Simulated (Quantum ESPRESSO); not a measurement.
# Magnetic state of Cs2MnCl4 from several starts

Does Cs2MnCl4 prefer parallel or opposed moments, or none?

Calculated with Quantum ESPRESSO 7.5; PBE with U = 4 eV on Mn d (ortho-atomic projectors); plane waves with GBRV 1.5 PBE potentials, no spin-orbit coupling.

### Step 1. The structure

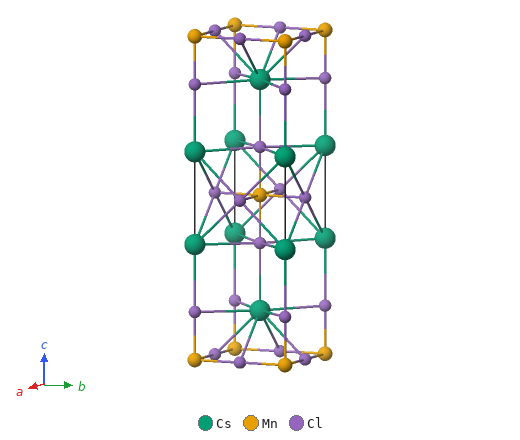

Start, viewed slightly off an axis; caesium teal, manganese orange, chlorine purple. This picture shows the conventional cell, with its axes. Some periodic images of atoms are drawn too.

The cell comes from Materials Project 2023-11-01, a database of computed structures, and need not be the stable phase.

### Step 2. Run 1, typed as ferro +

The signs are those of the starting moments on the seeded atoms, the atoms that are given a moment.

Input file pw.in:

```
&CONTROL
  calculation = 'scf'
  prefix = 'pwscf'
  outdir = './tmp'
  pseudo_dir = './pseudo'
  disk_io = 'nowf'
/
&SYSTEM
  ibrav = 0
  celldm(1) = 8
  nat = 7
  ntyp = 3
  ecutwfc = 40
  ecutrho = 280
  nbnd = 44
  occupations = 'smearing'
  smearing = 'fd'
  degauss = 0.00367493
  nspin = 2
  starting_magnetization(1) = 0
  starting_magnetization(2) = 0.3
  starting_magnetization(3) = 0
/
&ELECTRONS
  conv_thr = 1.4d-08
  electron_maxstep = 150
  mixing_beta = 0.3
/
ATOMIC_SPECIES
Cs    132.9055 cs_pbe_v1.uspp.F.UPF
Mn     54.9380 mn_pbe_v1.5.uspp.F.UPF
Cl     35.4500 cl_pbe_v1.4.uspp.F.UPF
CELL_PARAMETERS alat
  -0.6070962954485    0.6070962954485    2.0067152021493
   0.6070962954485   -0.6070962954485    2.0067152021493
   0.6070962954485    0.6070962954485   -2.0067152021493
ATOMIC_POSITIONS crystal
Cs      0.3568023700    0.3568023700    0.0000000000
Cs      0.6431976300    0.6431976300    0.0000000000
Mn      0.0000000000    0.0000000000    0.0000000000
Cl      0.1485158100    0.1485158100    0.0000000000
Cl      0.8514841900    0.8514841900    0.0000000000
Cl      0.5000000000    0.0000000000    0.5000000000
Cl      0.0000000000    0.5000000000    0.5000000000
K_POINTS automatic
6 6 6 0 0 0
HUBBARD {ortho-atomic}
U Mn-3d 4.0000
```

On the command line:

```bash
$ OMP_NUM_THREADS=1 mpirun -n 4 pw.x -nk 4 -in pw.in > pw.out
```

The program printed:

```text
Program PWSCF v.7.5 starts

     Message from routine setup:
     using ibrav=0 with symmetry is DISCOURAGED, use correct ibrav instead

     K-points division:     npool     =       4
     Subspace diagonalization in iterative solution of the eigenvalue problem:

     G-vector sticks info
     --------------------
     sticks:   dense  smooth     PW     G-vecs:    dense   smooth      PW
     Sum        4917    2811    923               119909    51937    9821

     Using Slab Decomposition

     bravais-lattice index     =            0
     lattice parameter (alat)  =       8.0000  a.u.
     unit-cell volume          =    1514.7148 (a.u.)^3
     number of atoms/cell      =            7
     number of atomic types    =            3
     number of electrons       =        61.00
     number of Kohn-Sham states=           44
     kinetic-energy cutoff     =      40.0000  Ry
     charge density cutoff     =     280.0000  Ry
     scf convergence threshold =      1.4E-08
     mixing beta               =       0.3000
     number of iterations used =            8  plain     mixing
     Exchange-correlation=  SLA  PW   PBX  PBC
                           (   1   4   3   4   0   0   0)
     Hubbard projectors: ortho-atomic
     Hubbard parameters of DFT+U (Dudarev formulation) in eV:
     U(Mn-3d) =  4.0000

     Internal variables: lda_plus_u =T, lda_plus_u_kind = 0

     Internal variables: orbital_resolved =F, hub_pot_fix =F, apply_U = F

     celldm(1)=   8.000000  celldm(2)=   0.000000  celldm(3)=   0.000000
     celldm(4)=   0.000000  celldm(5)=   0.000000  celldm(6)=   0.000000

     crystal axes: (cart. coord. in units of alat)
               a(1) = (  -0.607096   0.607096   2.006715 )
               a(2) = (   0.607096  -0.607096   2.006715 )
               a(3) = (   0.607096   0.607096  -2.006715 )

     reciprocal axes: (cart. coord. in units 2 pi/alat)
               b(1) = (  0.000000  0.823593  0.249163 )
               b(2) = (  0.823593  0.000000  0.249163 )
               b(3) = (  0.823593  0.823593  0.000000 )

     PseudoPot. # 1 for Cs read from file:
     cs_pbe_v1.uspp.F.UPF
     Pseudo is Ultrasoft + core correction, Zval =  9.0
     Generated by new atomic code, or converted to UPF format
     Using radial grid of  905 points,  6 beta functions with:
                l(1) =   0
                l(2) =   0
                l(3) =   1
                l(4) =   1
                l(5) =   2
                l(6) =   2
     Q(r) pseudized with  6 coefficients,  rinner =    1.500   1.500   1.500
                                                       1.500   1.500

     PseudoPot. # 2 for Mn read from file:
     mn_pbe_v1.5.uspp.F.UPF
     Pseudo is Ultrasoft + core correction, Zval = 15.0
     Generated by new atomic code, or converted to UPF format
     Using radial grid of  859 points,  6 beta functions with:
                l(1) =   0
                l(2) =   0
                l(3) =   1
                l(4) =   1
                l(5) =   2
                l(6) =   2
     Q(r) pseudized with  8 coefficients,  rinner =    0.950   0.950   0.950
                                                       0.950   0.950

     PseudoPot. # 3 for Cl read from file:
     cl_pbe_v1.4.uspp.F.UPF
     Pseudo is Ultrasoft + core correction, Zval =  7.0
     Generated by new atomic code, or converted to UPF format
     Using radial grid of  909 points,  6 beta functions with:
                l(1) =   0
                l(2) =   0
                l(3) =   1
                l(4) =   1
                l(5) =   2
                l(6) =   2
     Q(r) pseudized with  8 coefficients,  rinner =    1.300   1.300   1.300
                                                       1.300   1.300

     atomic species   valence    mass     pseudopotential
     Cs                9.00   132.90550     Cs( 1.00)
     Mn               15.00    54.93800     Mn( 1.00)
     Cl                7.00    35.45000     Cl( 1.00)

     Starting magnetic structure
     atomic species   magnetization
     Cs              0.000
     Mn              0.300
     Cl              0.000

     16 Sym. Ops., with inversion, found

   Cartesian axes

     site n.     atom                  positions (alat units)
         1        Cs     tau(   1) = (   0.0000000   0.0000000   1.4320015  )
         2        Cs     tau(   2) = (   0.0000000   0.0000000   2.5814289  )
         3        Mn     tau(   3) = (   0.0000000   0.0000000   0.0000000  )
         4        Cl     tau(   4) = (   0.0000000   0.0000000   0.5960579  )
         5        Cl     tau(   5) = (  -0.0000000  -0.0000000   3.4173725  )
         6        Cl     tau(   6) = (   0.0000000   0.6070963   0.0000000  )
         7        Cl     tau(   7) = (   0.6070963   0.0000000   0.0000000  )

     number of k points=    30  Fermi-Dirac smearing, width (Ry)=  0.0037
                       cart. coord. in units 2pi/alat
        k(    1) = (   0.0000000   0.0000000   0.0000000), wk =   0.0046296
        k(    2) = (   0.1372654   0.1372654   0.0000000), wk =   0.0185185
        k(    3) = (   0.2745309   0.2745309   0.0000000), wk =   0.0185185
        k(    4) = (  -0.4117963  -0.4117963   0.0000000), wk =   0.0092593
        k(    5) = (   0.1372654   0.0000000   0.0415272), wk =   0.0370370
        [... 25 further k-points ...]

     Dense  grid:   119909 G-vectors     FFT dimensions: (  96,  96,  96)

     Smooth grid:    51937 G-vectors     FFT dimensions: (  72,  72,  72)

     Check: negative core charge=   -0.000010
     Generating pointlists ...
     new r_m :   0.3448 (alat units)  2.7586 (a.u.) for type    1
     new r_m :   0.2459 (alat units)  1.9670 (a.u.) for type    2
     new r_m :   0.2459 (alat units)  1.9670 (a.u.) for type    3

     Initial potential from superposition of free atoms

     starting charge      60.4211, renormalised to      61.0000

     negative rho (up, down):  3.028E-02 3.045E-02

     STARTING HUBBARD OCCUPATIONS:

     =================== HUBBARD OCCUPATIONS ===================
     ------------------------ ATOM    3 ------------------------
     Tr[ns(  3)] (up, down, total) =   5.00000  0.00000  5.00000
     Atomic magnetic moment for atom   3 =   5.00000
     [... lines left out ...]
     Number of occupied Hubbard levels =    5.0000

     Atomic wfc used for Hubbard projectors are orthogonalized

     Starting wfcs are   55 randomized atomic wfcs

     Self-consistent Calculation

     iteration #  1     ecut=    40.00 Ry     beta= 0.30
     Davidson diagonalization with overlap
     ethr =  1.00E-02,  avg # of iterations =  5.2

     =================== HUBBARD OCCUPATIONS ===================
     ------------------------ ATOM    3 ------------------------
     Tr[ns(  3)] (up, down, total) =   4.97428  0.16796  5.14224
     Atomic magnetic moment for atom   3 =   4.80633
     [... lines left out ...]
     Number of occupied Hubbard levels =    5.1422

     Threshold (ethr) on eigenvalues was too large:
     Diagonalizing with lowered threshold

     Davidson diagonalization with overlap
     ethr =  4.32E-04,  avg # of iterations =  3.6

     negative rho (up, down):  3.047E-02 3.054E-02

     total energy              =    -471.27751837 Ry
     estimated scf accuracy    <       0.26119664 Ry

     total magnetization       =     5.00 Bohr mag/cell
     absolute magnetization    =     5.00 Bohr mag/cell

     iteration #  2     ecut=    40.00 Ry     beta= 0.30
     Davidson diagonalization with overlap
     ethr =  4.28E-04,  avg # of iterations =  2.8

     negative rho (up, down):  3.020E-02 3.015E-02

     total energy              =    -471.29912578 Ry
     estimated scf accuracy    <       0.04692021 Ry

     total magnetization       =     5.00 Bohr mag/cell
     absolute magnetization    =     5.00 Bohr mag/cell

     iteration #  3     ecut=    40.00 Ry     beta= 0.30
     Davidson diagonalization with overlap
     ethr =  7.69E-05,  avg # of iterations =  8.7

     negative rho (up, down):  2.956E-02 2.950E-02

     total energy              =    -471.30992888 Ry
     estimated scf accuracy    <       0.00973763 Ry

     total magnetization       =     5.00 Bohr mag/cell
     absolute magnetization    =     5.01 Bohr mag/cell

     [... further iterations left out ...]

     iteration #  7     ecut=    40.00 Ry     beta= 0.30
     Davidson diagonalization with overlap
     ethr =  1.56E-08,  avg # of iterations =  5.0

     negative rho (up, down):  2.932E-02 2.941E-02

     total energy              =    -471.31153162 Ry
     estimated scf accuracy    <       0.00000147 Ry

     total magnetization       =     5.00 Bohr mag/cell
     absolute magnetization    =     5.02 Bohr mag/cell

     iteration #  8     ecut=    40.00 Ry     beta= 0.30
     Davidson diagonalization with overlap
     ethr =  2.41E-09,  avg # of iterations =  2.9

     negative rho (up, down):  2.931E-02 2.938E-02

     total energy              =    -471.31153255 Ry
     estimated scf accuracy    <       0.00000036 Ry

     total magnetization       =     5.00 Bohr mag/cell
     absolute magnetization    =     5.02 Bohr mag/cell

     iteration #  9     ecut=    40.00 Ry     beta= 0.30
     Davidson diagonalization with overlap
     ethr =  5.94E-10,  avg # of iterations =  3.7

     negative rho (up, down):  2.931E-02 2.938E-02

     total energy              =    -471.31153281 Ry
     estimated scf accuracy    <       0.00000006 Ry

     total magnetization       =     5.00 Bohr mag/cell
     absolute magnetization    =     5.02 Bohr mag/cell

     iteration # 10     ecut=    40.00 Ry     beta= 0.30
     Davidson diagonalization with overlap
     ethr =  1.01E-10,  avg # of iterations =  2.5

     negative rho (up, down):  2.930E-02 2.937E-02

     Magnetic moment per site  (integrated on atomic sphere of radius R)
     atom   1 (R=0.345)  charge=  7.3775  magn=  0.0011
     atom   2 (R=0.345)  charge=  7.3775  magn=  0.0011
     atom   3 (R=0.246)  charge= 12.9764  magn=  4.4954
     atom   4 (R=0.246)  charge=  5.5639  magn=  0.0193
     atom   5 (R=0.246)  charge=  5.5639  magn=  0.0193
     atom   6 (R=0.246)  charge=  5.5884  magn=  0.0368
     atom   7 (R=0.246)  charge=  5.5884  magn=  0.0368

     End of self-consistent calculation

     =================== HUBBARD OCCUPATIONS ===================
     ------------------------ ATOM    3 ------------------------
     Tr[ns(  3)] (up, down, total) =   4.98185  0.22855  5.21040
     Atomic magnetic moment for atom   3 =   4.75330
     [... lines left out ...]
     Number of occupied Hubbard levels =    5.2104

     [... lines left out ...]
     the Fermi energy is     5.7199 ev

!    total energy              =    -471.31153293 Ry
     estimated scf accuracy    <          7.5E-09 Ry
     smearing contrib. (-TS)   =      -0.00000000 Ry
     internal energy E=F+TS    =    -471.31153293 Ry

     The total energy is F=E-TS. E is the sum of the following terms:
     one-electron contribution =    -286.64919160 Ry
     hartree contribution      =     163.74287291 Ry
     xc contribution           =    -125.28224992 Ry
     ewald contribution        =    -223.15701461 Ry
     Hubbard energy            =       0.03405029 Ry

     total magnetization       =     5.00 Bohr mag/cell
     absolute magnetization    =     5.02 Bohr mag/cell

     convergence has been achieved in  10 iterations

=------------------------------------------------------------------------------=
   JOB DONE.
=------------------------------------------------------------------------------=
```

Run time: 2.3 min. Hardware: 4 MPI ranks of Intel Xeon 6975P-C (Granite Rapids), shared host; peak memory 1.5 GiB; 9.2 min of CPU time.

Spin moment in the atom's sphere by atom:

| atom | spin moment in the atom's sphere (μB) |
| --- | --- |
| Cs1 | 0.00 |
| Cs2 | 0.00 |
| Mn3 | 4.50 |
| Cl4 | 0.02 |
| Cl5 | 0.02 |
| Cl6 | 0.04 |
| Cl7 | 0.04 |

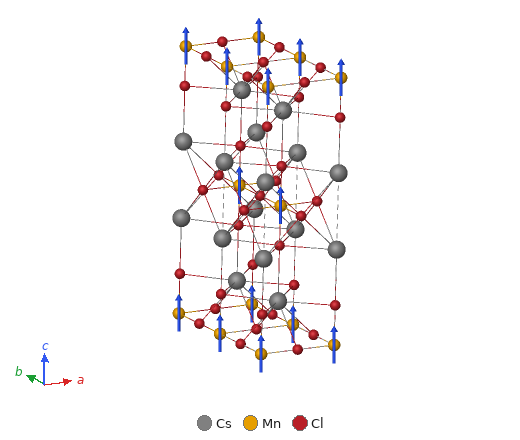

Spin moment in the atom's sphere as arrows, the longest 4.50 μB. Up and down stand for the sign. Arrows give size and sign along the axis of quantisation, drawn up and down the page. 1×2×1 conventional cells are drawn. Some periodic images of atoms are drawn too.

This step gave:

| Item | Value |
| --- | --- |
| smearing term TS | 1.23e-13 eV |
| net moment | 5 μB |
| integrated \|m\| | 5.017 μB |
| final state | ferromagnetic |

[end of part 1 of 3]

[Logs and program files are shortened in this print: banners, set-up blocks, solver, clock and traceback lines can be left out without a mark of their own.]

[Logs are printed without paths, hosts, clocks, repeated set-up lines and the standing remarks that a program may print on its own settings, such as how far it seeks lower states.]

[Hosts, paths, dates, database ids (printed as entryN), source tags and the programs' standing remarks are cut or masked in the printed files.]

[Where a cell is said to come from a database of computed structures, the database is the Materials Project.]
